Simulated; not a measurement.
## Field-gradient calculation, with input and output: MgMn2Se4O12 (part 1 of 3)

- system: MgMn2Se4O12 (P1, 19 atoms in the cell)
- method: DFT, PBE, dispersion d3bjatm, plane waves, PAW, spin-polarised

The structure derives from a Materials Project entry. Figures and captions count atoms from 1; the log counts them from 0 in places.

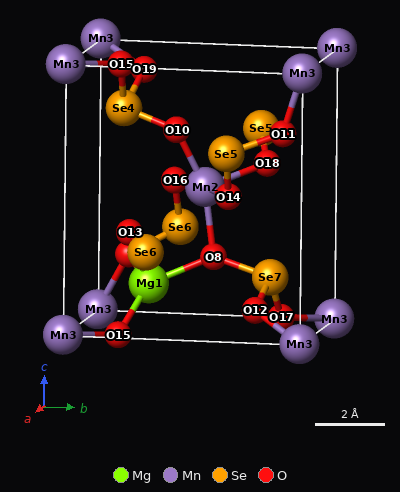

The input geometry (ball-and-stick view of the cell of the calculation, seen slightly off an axis; atoms are numbered from 1 in the order of the input). An atom can appear more than once, as a periodic image.

Results in brief:

| quantity | value |
| --- | --- |
| outcome | converged |
| space group (tolerance 0.01 Å) | P1 (1) |
| electrons treated | 176 |
| free energy | −38402.3902 eV |
| Fermi energy | 5.356 eV |
| gap on the k-point mesh | 0.51 eV |
| net moment of the cell | 8.00 μB |
| integrated absolute moment | 8.35 μB |
| pressure | −3.02 GPa |
| field gradient V_zz (10²¹ V/m²) | Mg 1.87, Mn −3.71, Mn −4.17, Se −31.72, Se −31.05, Se −30.81, Se −32.62, O 11.95 (the first 8 of 19 sites) |
| largest force (length of the vector) | 0.518 eV/Å |
| hardware | 2 threads of Intel Xeon @ 2.50GHz (Skylake/Cascade Lake), 189 GiB of memory available, shared host |
| wall time | 3.8 min (CPU time 7.3 min) |
| peak memory | 1.3 GiB |

Settings chosen away from the usual ones: hamiltonian.dispersion = "d3bjatm", scf.occupations.width = null, scf.occupations.method = "tetrahedron_uncorrected". Semilocal DFT without U tends to delocalise the d electrons of such compounds and to underestimate the gap.

The input:
```yaml
crystal:
  lattice:
    - [5.4446244895, 0.0, 0.0]
    - [-0.7498980335, 6.8537562049, 0.0]
    - [-0.4473168263, -0.2293432583, 7.8755918872]
  atoms:
    - { symbol: Mg, position: [0.4554326, 0.2787153, 0.15242873] }
    - { symbol: Mn, position: [0.47079899, 0.51468758, 0.51783851], spin: 4.0 }
    - { symbol: Mn, position: [0.00181564, 0.99785131, 0.00388226], spin: 4.0 }
    - { symbol: Se, position: [0.49416574, 0.17181535, 0.79985911] }
    - { symbol: Se, position: [0.00611674, 0.68171322, 0.69660497] }
    - { symbol: Se, position: [0.977155, 0.33997313, 0.31803883] }
    - { symbol: Se, position: [0.51491215, 0.80036478, 0.19801388] }
    - { symbol: O, position: [0.44062055, 0.549264, 0.25827396] }
    - { symbol: O, position: [0.11762798, 0.14232762, 0.22393533] }
    - { symbol: O, position: [0.56960495, 0.40605679, 0.73459137] }
    - { symbol: O, position: [0.93335255, 0.9087662, 0.77128825] }
    - { symbol: O, position: [0.78718136, 0.77796057, 0.1007886] }
    - { symbol: O, position: [0.6915702, 0.22963582, 0.36058967] }
    - { symbol: O, position: [0.79030155, 0.66022952, 0.51700328] }
    - { symbol: O, position: [0.69615048, 0.18658722, 0.98172294] }
    - { symbol: O, position: [0.15795047, 0.33946889, 0.5073092] }
    - { symbol: O, position: [0.30877488, 0.81837638, 0.03112401] }
    - { symbol: O, position: [0.2687062, 0.74621238, 0.59385463] }
    - { symbol: O, position: [0.24276198, 0.21851393, 0.92035248] }
magnetization:
  spin_polarized: true
kpoints:
  mp_grid: { grid: [4, 3, 3] }
scf:
  occupations: { method: tetrahedron_uncorrected }
hamiltonian:
  xc: pbe
  pseudopotentials: { kind: paw }
  dispersion: d3bjatm
output:
  forces: true
  stress: true
  populations: true
  efg:
    quadrupole_moments_barn: { Mg: 0.1994, Mn: 0.33, O: -0.02558 }
    contact_densities: true
  write_density: true
  write_potential: true
  elf: true
  volumetric_format: npy
```

Launch command:
```bash
dft run input.yaml --threads 2 --pin off --max-ram 5120MiB --backend cpu --events-out ev --progress --plain --runs-dir out
```

What the program printed:
```
band count auto-derived: 113 (N_el = 176.0; filled up to band 88; 111 by the electrons, moments and atoms)
Engine: dft, x86_64-unknown-linux-gnu
Pseudopotentials: kind: paw
Pseudopotential: Mg, paw, valence charge 10, recommended cutoff 420 eV (normal), Mg.paw
Pseudopotential: Mn, paw, valence charge 15, recommended cutoff 420 eV (normal), Mn.paw
Pseudopotential: Se, paw, valence charge 16, recommended cutoff 420 eV (normal), Se.paw
Pseudopotential: O, paw, valence charge 6, recommended cutoff 420 eV (normal), O.paw
Functional definition: PBE
  parameter kappa = 0.804
  parameter beta = 0.06672455060314922
  exchange = pbe_x(kappa = kappa, mu = beta*pi^2/3)
  correlation = pbe_c(beta = beta)
Crystal: 19 atoms, lattice volume = 293.887 Å³
Basis set: ecut = 420 eV, 5753 PW (Γ), exchange–correlation on 80×96×108 points (8 copies of the dense FFT grid, shifted against one another)
Bands: 113, of which v1, the nominal top of the filled ones, is band 88 counted from 1 (87 counted from 0)
Symmetry: 1 space group operations
Space group: P1 (ITA 1), of the structure as read, at distance tolerance 6.6e-5 Å
Magnetic group: BNS 1.1 (UNI 1), of the structure as read, at distance tolerance 6.6e-5 Å
k-points: 19 of 36 (time reversal used)
Non-local potential: Mg, projectors of the file, l = 0: 3, l = 1: 2, l = 2: 1
Non-local potential: Mn, projectors of the file, l = 0: 3, l = 1: 2, l = 2: 3, l = 3: 1
Non-local potential: Se, projectors of the file, l = 0: 2, l = 1: 2, l = 2: 3, l = 3: 1
Non-local potential: O, projectors of the file, l = 0: 2, l = 1: 2, l = 2: 1
PAW form: soft (Blöchl's): semilocal exchange-correlation on the pseudo side does not see the compensation charge
PAW one-centre angular grid: Mg, 110 points (default); XC on 64 Gauss nodes
PAW one-centre angular grid: Mn, 590 points (default); XC on 64 Gauss nodes
PAW one-centre angular grid: Se, 590 points (default); XC on 64 Gauss nodes
PAW one-centre angular grid: O, 110 points (default); XC on 64 Gauss nodes
Initial density: superposition of atomic densities (chi_scale 0.1, normalization cell, long waves kept (reshape's long-wave potential 0.32 eV rms))
Starting moments: Σ|m| = 8 μB on 2 of 19 sites
Initial wavefunctions: pseudopotential atomic-orbital guess
Functional: x = pbe(κ = 0.804, μ = 0.2195149727645171), c = pbe(β = 0.06672455060314922)
SCF iter   1: F=—  HF=-38442.675550 eV  |F-HF|=—  |Δ(HF+E_count)|=         —  Δρ=2.81e-1 (↑9.05e-2 ↓2.81e-1)  dr2=5.24e2  dr2_m=2.72e1  M=2.086 μB ∫|m|=2.397 μB  β_m=0.30  ethr=3.10e-3  ⟨swp⟩=5.7  Hψ=14907  notcnv=0  defer=143
preconditioner: auto → none  [metal: no gap  n_scr=78 (ndim 8)  ℏωp=22.9 eV  f_vac=0.177  sad-step TF]
SCF iter   2: F=—  HF=-38415.070460 eV  |F-HF|=—  |Δ(HF+E_count)|=    2.76e1  Δρ=8.88e-2 (↑8.00e-2 ↓8.88e-2)  dr2=5.74e1  dr2_m=1.41e0  M=8.000 μB ∫|m|=8.061 μB  β_m=1.00  ethr=3.10e-3  ⟨swp⟩=7.4  Hψ=12733  notcnv=0  defer=636
preconditioner: auto → Resta (q_TF=auto, 2.505 Å⁻¹)  ε∞=3.8  [insulator: Δε(μ)=0.161 eV  Ē_g=13.579 eV  n_scr=78 (ndim 8)  ℏωp=22.9 eV  f_vac=0.166  ε∞_Penn≈3.8]
spin=Collinear: Resta preconditioning applied to the charge; magnetization (m = ρ↑ − ρ↓) channel mixes plain (no charge-response kernel on spin).
SCF iter   3: F=—  HF=-38404.124313 eV  |F-HF|=—  |Δ(HF+E_count)|=    1.09e1  Δρ=4.75e-2 (↑3.36e-2 ↓4.75e-2)  dr2=1.34e1  dr2_m=2.99e-1  M=8.000 μB ∫|m|=8.203 μB  β_m=1.00  ethr=3.10e-3  ⟨swp⟩=4.7  Hψ=9464  notcnv=0  defer=634
SCF iter   4: F=—  HF=-38402.004016 eV  |F-HF|=—  |Δ(HF+E_count)|=    2.12e0  Δρ=2.11e-2 (↑2.11e-2 ↓1.67e-2)  dr2=3.43e0  dr2_m=1.38e-1  M=8.000 μB ∫|m|=8.264 μB  β_m=1.00  ethr=3.10e-3  ⟨swp⟩=4.1  Hψ=8581  notcnv=0  defer=673
SCF iter   5: F=—  HF=-38402.078616 eV  |F-HF|=—  |Δ(HF+E_count)|=   7.46e-2  Δρ=1.25e-2 (↑8.49e-3 ↓1.25e-2)  dr2=1.06e0  dr2_m=4.03e-2  M=8.000 μB ∫|m|=8.260 μB  β_m=1.00  ethr=1.95e-3  ⟨swp⟩=4.3  Hψ=8624  notcnv=0  defer=630
SCF iter   6: F=—  HF=-38402.166306 eV  |F-HF|=—  |Δ(HF+E_count)|=   8.77e-2  Δρ=5.94e-3 (↑3.93e-3 ↓5.94e-3)  dr2=3.22e-1  dr2_m=4.81e-3  M=8.000 μB ∫|m|=8.291 μB  β_m=1.00  ethr=6.03e-4  ⟨swp⟩=3.2  Hψ=6175  notcnv=0  defer=630
SCF iter   7: F=—  HF=-38402.252803 eV  |F-HF|=—  |Δ(HF+E_count)|=   8.65e-2  Δρ=1.73e-3 (↑1.66e-3 ↓1.73e-3)  dr2=3.62e-2  dr2_m=1.73e-3  M=8.000 μB ∫|m|=8.307 μB  β_m=0.30  ethr=1.83e-4  ⟨swp⟩=3.3  Hψ=5010  notcnv=0  defer=630
Mixer restart at iter 7: flushing history
spin-set hold released at iteration 7 (site moments contracting): the magnetisation degrees of freedom join the quasi-Newton model from the next iteration; the mixer history was flushed
SCF iter   8: F=—  HF=-38402.317988 eV  |F-HF|=—  |Δ(HF+E_count)|=   6.52e-2  Δρ=1.34e-3 (↑1.34e-3 ↓1.25e-3)  dr2=1.59e-2  dr2_m=1.62e-3  M=8.000 μB ∫|m|=8.313 μB  β_m=0.65  ethr=2.06e-5  ⟨swp⟩=2.8  Hψ=5852  notcnv=0  defer=631
SCF iter   9: F=—  HF=-38402.391773 eV  |F-HF|=—  |Δ(HF+E_count)|=   7.38e-2  Δρ=1.30e-3 (↑1.30e-3 ↓1.16e-3)  dr2=1.68e-2  dr2_m=3.16e-4  M=8.000 μB ∫|m|=8.328 μB  β_m=0.53  ethr=9.01e-6  ⟨swp⟩=4.4  Hψ=8039  notcnv=0  defer=629
SCF iter  10: F=—  HF=-38402.389490 eV  |F-HF|=—  |Δ(HF+E_count)|=   2.28e-3  Δρ=5.69e-4 (↑5.69e-4 ↓2.89e-4)  dr2=1.61e-3  dr2_m=2.32e-4  M=8.000 μB ∫|m|=8.331 μB  β_m=0.59  ethr=9.01e-6  ⟨swp⟩=3.9  Hψ=7874  notcnv=0  defer=629
SCF iter  11: F=—  HF=-38402.389895 eV  |F-HF|=—  |Δ(HF+E_count)|=   4.05e-4  Δρ=2.46e-4 (↑2.46e-4 ↓2.28e-4)  dr2=5.81e-4  dr2_m=3.81e-5  M=8.000 μB ∫|m|=8.332 μB  β_m=0.58  ethr=9.17e-7  ⟨swp⟩=3.8  Hψ=5989  notcnv=0  defer=629
SCF iter  12: F=—  HF=-38402.390053 eV  |F-HF|=—  |Δ(HF+E_count)|=   1.58e-4  Δρ=7.28e-5 (↑6.89e-5 ↓7.28e-5)  dr2=7.71e-5  dr2_m=7.64e-7  M=8.000 μB ∫|m|=8.333 μB  β_m=0.61  ethr=3.30e-7  ⟨swp⟩=3.7  Hψ=6088  notcnv=0  defer=629
SCF iter  13: F=—  HF=-38402.390190 eV  |F-HF|=—  |Δ(HF+E_count)|=   1.37e-4  Δρ=5.16e-5 (↑5.16e-5 ↓4.99e-5)  dr2=3.36e-5  dr2_m=4.59e-7  M=8.000 μB ∫|m|=8.333 μB  β_m=0.57  ethr=4.38e-8  ⟨swp⟩=3.4  Hψ=7464  notcnv=0  defer=629
SCF iter  14: F=—  HF=-38402.390202 eV  |F-HF|=—  |Δ(HF+E_count)|=   1.19e-5  Δρ=4.22e-5 (↑4.22e-5 ↓1.77e-5)  dr2=1.01e-5  dr2_m=7.99e-7  M=8.000 μB ∫|m|=8.333 μB  β_m=0.63  ethr=1.91e-8  ⟨swp⟩=3.9  Hψ=7268  notcnv=0  defer=629
SCF iter  15: F=—  HF=-38402.390205 eV  |F-HF|=—  |Δ(HF+E_count)|=   3.55e-6  Δρ=1.31e-5 (↑1.22e-5 ↓1.31e-5)  dr2=2.22e-6  dr2_m=3.83e-8  M=8.000 μB ∫|m|=8.333 μB  β_m=0.59  ethr=5.71e-9  ⟨swp⟩=3.9  Hψ=7283  notcnv=0  defer=629
SCF iter  16: F=—  HF=-38402.390206 eV  |F-HF|=—  |Δ(HF+E_count)|=   9.40e-7  Δρ=4.07e-6 (↑3.27e-6 ↓4.07e-6)  dr2=2.05e-7  dr2_m=3.48e-9  M=8.000 μB ∫|m|=8.333 μB  β_m=0.66  ethr=1.26e-9  ⟨swp⟩=3.2  Hψ=5983  notcnv=0  defer=629
SCF iter  17: F=-38402.390206 eV  HF=-38402.390206 eV  |F-HF|=1.35e-8  |Δ(HF+E_count)|=   1.47e-7  Δρ=2.70e-6 (↑2.64e-6 ↓2.70e-6)  dr2=8.91e-8  dr2_m=9.98e-10  M=8.000 μB ∫|m|=8.333 μB  ethr=5.68e-11  ⟨swp⟩=13.7  Hψ=29859  notcnv=0
WARN: dispersion: an atom stands within reach of a switch of its C6 between two reference coordination numbers of its element: through that C6 alone, e_disp changes by 0.025 eV or more while the distances to its neighbours run over a stretch of 0.05 Å that contains this geometry (sites counted from 0 in the run's list of atoms or, in a supercell that it derives, in that cell's: here a list of 19) — site 1 (Mn): coordination number 5.574 (about 5.13 to 6.02 with every neighbour 0.05 Å farther or nearer), switch near 5.763 between the references 1.641 (weight 1.00) and 9.885 (weight 0.00), e_disp changing by some 0.16 eV; site 2 (Mn): coordination number 5.890 (about 5.36 to 6.42 with every neighbour 0.05 Å farther or nearer), switch near 5.763 between the references 9.885 (weight 1.00) and 1.641 (weight 0.00), e_disp changing by some 0.16 eV; some 0.32 eV in sum. This is how the published method behaves, and the energy and the forces stay consistent. Where you compare this geometry's total energy with another's, compare their components.e_disp too, and, where the geometries are yours to choose, keep both on one side of the switch, which a site's coordination number tells: a relaxation that ends in reach of it can search the other side under relax.adjacent_minimum: search, except where no move that the cell, the constraints and the symmetry allow carries the atom there
SCF 1 converged in 17 iterations: F = -38402.390206 eV  dr2 = 8.91e-8
  greatest PAW one-centre occupation: 1.002 electrons in one spin orbital (limit 2), on the Mn atom at site 2 (counted from 0), in its partial waves of l = 1
```

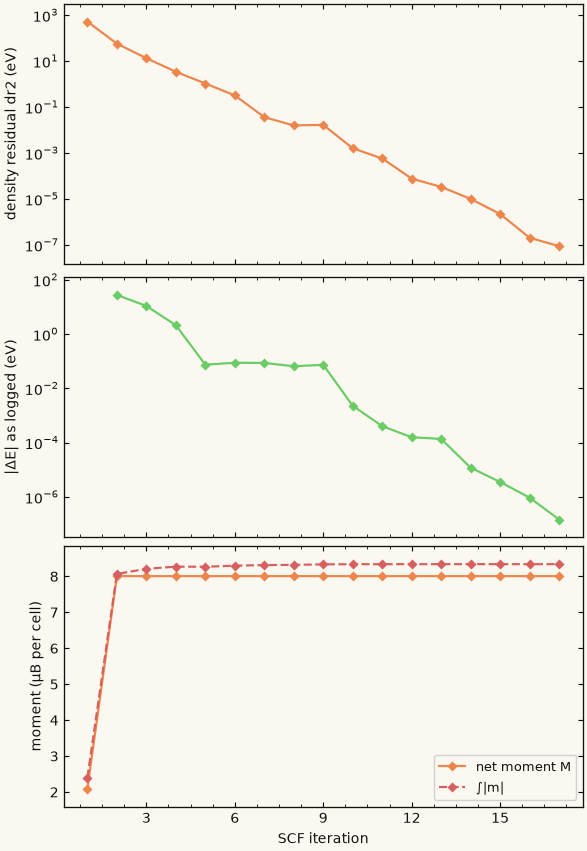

Convergence of the self-consistent field: density residual dr2, size of the energy change and magnetic moment against the SCF iteration. The residual falls almost steadily, with no more than small rises. The net moment goes from 2.1 to 8.0 μB per cell.

```
SCF converged after 17 iterations
Magnetization: 8.0000 μB (92.0000 up, 84.0000 down)
Absolute magnetization: 8.3463 μB (∫|ρ↑−ρ↓|, with the PAW one-centre terms)
Spin contamination: 0.0921 ħ² per cell (⟨S²⟩ above its minimum at these occupations)
Per-site moments (μB) at R_I (Å): [(0.001415907995546639, 0.8406561376941019), (3.1658326869553135, 0.7886164536298369), (3.223031898157301, 0.7941897879675839), (0.009572513720509476, 0.7096636317689317), (0.013133058063264669, 0.7035291482065437), (0.006847607601478332, 0.7052050769398786), (0.010468460191022806, 0.700013875189567), (0.009856582763924492, 0.7486498299219801), (0.0013028989839524324, 0.7423291695324868), (0.02028894845497244, 0.7096636317689317), (0.013867096096054236, 0.7232765705697071), (0.022640224413898558, 0.7124965686664027), (0.018028881953542155, 0.7052050769398786), (0.006084906716105707, 0.7350506279019086), (0.04011680594872555, 0.7227165513259363), (0.0008538735058362004, 0.7185405218815719), (0.049541822762897744, 0.700013875189567), (0.06334101737565169, 0.7035291482065437), (0.0011536824519400445, 0.727565171095579)]
Free energy (F): -38402.390206 eV
Harris-Foulkes:  -38402.390206 eV  (|F-HF|=1.35e-8)
Internal energy: -38402.390206 eV  (E = F + TS)
E sigma→0 (E₀):  -38402.390206 eV
Fermi energy:    5.356085 eV
--- Per-component energies (eV) ---
  E_band       = -3233.749096
  E_kinetic    = 3224.531274
  E_local      = -25219.488249  (includes V_loc(G=0)·N_el)
  E_nonlocal   = -1190.532348
  E_hartree    = 10996.805529
  E_xc         = -1543.955704
  E_vxc        = -1831.516483  (∫ρ·V_xc dr)
  E_paw        = -12453.392183  (= ΣΔE_a)
  E_vpaw       = -210.373360  (= ΣTr[D̂ρ^β])
  E_aug_tail   = 0.026300  (compensation charges beyond the density's cutoff)
  E_ewald      = -12213.780329
  E_disp       = -2.604498  (pairwise vdW)
  E_smearing   = -0.000000  (= −TS)
  E_closure    = 0.000000  (closes the sum)
  Σ components = -38402.390206   (vs F -38402.390206, Δ=0.00e0)
--- Forces (eV/Å), atoms counted from 1 ---
  atom   1  Mg     0.00197486     0.00823955     0.02863686
  atom   2  Mn     0.12410630     0.02168511     0.16286840
  atom   3  Mn    -0.02250262    -0.09427583    -0.14749089
  atom   4  Se    -0.01273919     0.13565270     0.11780876
  atom   5  Se     0.04071260     0.05276321    -0.15095715
  atom   6  Se    -0.12162274    -0.16068185     0.12417093
  atom   7  Se     0.00092526    -0.06033033    -0.12751495
  atom   8  O      0.01766076     0.02960391     0.24314280
  atom   9  O     -0.08035499    -0.06210750    -0.27416629
  atom  10  O     -0.16166123     0.08900970    -0.37876933
  atom  11  O      0.11693641     0.07968639     0.49795884
  atom  12  O      0.13571000     0.33111144    -0.11726142
  atom  13  O      0.21770920     0.08152425    -0.13218239
  atom  14  O     -0.40942486    -0.26668720     0.08728542
  atom  15  O     -0.00796181    -0.05039165    -0.08709923
  atom  16  O      0.20499423     0.23364989    -0.08428753
  atom  17  O      0.02488987     0.02933188     0.12140475
  atom  18  O      0.00347188    -0.16806248     0.05966030
  atom  19  O     -0.07295232    -0.22985893     0.05679167
  max |Σ_I F_I| component: 1.38e-4 eV/Å
--- Stress (GPa, compression-positive) ---
       -3.052143      -0.789882      -0.204210
       -0.789881      -2.726764       0.126741
       -0.204211       0.126739      -3.279178
  P = ⅓ Tr σ = -3.0194 GPa (-30.194 kbar)
```
